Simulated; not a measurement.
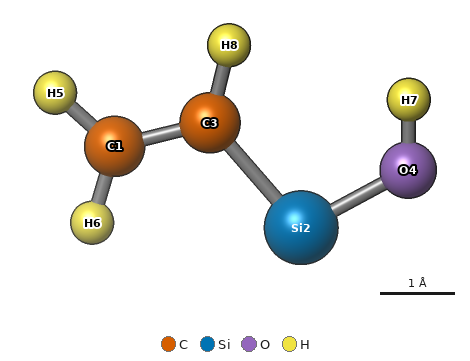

Figure 1. The input geometry (ball-and-stick view, seen on its broad side; atoms are numbered from 1 in the order of the input).

**Single-point calculation of C₂H₄OSi**

- system: C₂H₄OSi
- method: RHF-CCSD(T), frozen core/def2-TZVPP

The geometry comes from this level: PBE0-D4/def2-TZVP.

Input file
```yaml
crystal:
  periodic: [false, false, false]
  atoms:
    - {symbol: C, position_ang: [-1.199590, 0.916165, 0.328847]}
    - {symbol: Si, position_ang: [0.068017, -0.316893, -1.784506]}
    - {symbol: C, position_ang: [-0.079822, 0.263932, 0.004377]}
    - {symbol: O, position_ang: [1.550188, -1.054885, -1.788727]}
    - {symbol: H, position_ang: [-1.403717, 1.301073, 1.325011]}
    - {symbol: H, position_ang: [-1.975588, 1.093283, -0.414949]}
    - {symbol: H, position_ang: [2.065495, -1.080815, -0.977668]}
    - {symbol: H, position_ang: [0.669891, 0.110123, 0.783923]}
basis:
  gaussian: {orbitals: def2-TZVPP}
correlation: {method: ccsd_t}
```

Launched with:
```bash
dft run in.yaml --threads 2 --pin off --events-out ev --progress --plain --max-ram 4352MiB
```

What the program printed
```
Functional definition: HF
  name "HF"
  cite "Fock, Z. Phys. 61, 126 (1930) doi:10.1007/BF01340294"
  parent pbe
  exchange = exact_x
  correlation = 0
1143 factors; integrals over basis functions are off by at most 1.1e-3 eV
mean field evaluation 1: about -12021.1069 eV, gradient 4.2e1 eV
mean field evaluation 2: about -12021.3143 eV, gradient 4.3e1 eV
mean field evaluation 4: about -12025.1698 eV, gradient 4.1e0 eV
mean field evaluation 8: about -12025.2396 eV, gradient 2.4e-1 eV
mean field evaluation 16: about -12025.2400 eV, gradient 2.7e-6 eV
mean field -12025.24000388 eV, -441.9194191423 hartree, gradient 2.7e-6 eV, S^2 0.000000; 0 other end points of the search recorded, 0 dependent functions left out; unrestricted orbitals would lower it
8 core orbitals not correlated: weight in the atoms' cores, before any rotation towards them, 1.000 or more for the frozen orbitals, at most 0.000 for the correlated occupied ones
reference -12025.24000388 eV, -441.9194191423 hartree; 11, 11 occupied and 172, 172 virtual orbitals, 1143 factors
second order -17.99321083 eV of doubles, -0.00000000 eV of singles
cycle   1  -18.24313111 eV  change   -2.5e-1 eV  update   1.0e-1
cycle   2  -18.73259583 eV  change   -4.9e-1 eV  update   3.5e-2
cycle   3  -18.85796144 eV  change   -1.3e-1 eV  update   1.9e-2
cycle   4  -18.84704166 eV  change    1.1e-2 eV  update   5.3e-3
cycle   5  -18.84556739 eV  change    1.5e-3 eV  update   2.7e-3
cycle   6  -18.84689769 eV  change   -1.3e-3 eV  update   8.8e-4
cycle   7  -18.84673876 eV  change    1.6e-4 eV  update   4.1e-4
cycle   8  -18.84663980 eV  change    9.9e-5 eV  update   1.3e-4
cycle   9  -18.84669983 eV  change   -6.0e-5 eV  update   4.2e-5
cycle  10  -18.84670624 eV  change   -6.4e-6 eV  update   1.5e-5
```

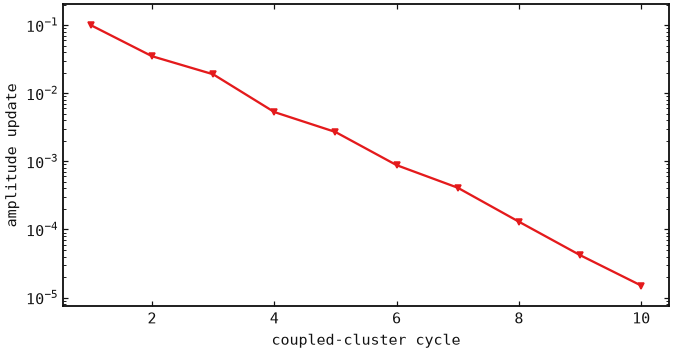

Figure 2. Convergence of the coupled-cluster equations: amplitude update against the coupled-cluster cycle. The residual falls at every step.

```
perturbative correction -0.82412957 eV, -0.0302862031 hartree
Total energy: -12044.91083970 eV, -442.6423090250 hartree
```

Results in brief

- outcome: converged
- total energy: −12044.9108 eV
- mean-field energy: −12025.2400 eV
- CCSD correlation: −18.8467 eV
- (T) correction: −0.8241 eV
- T1 diagnostic: 0.014
- SCF solution under orbital rotations: stable within restricted orbitals
- hardware: 2 threads of Arm Neoverse V2, 23 GiB of memory available, shared host
- wall time: 40 s (CPU time 79 s)
- peak memory: 2.1 GiB
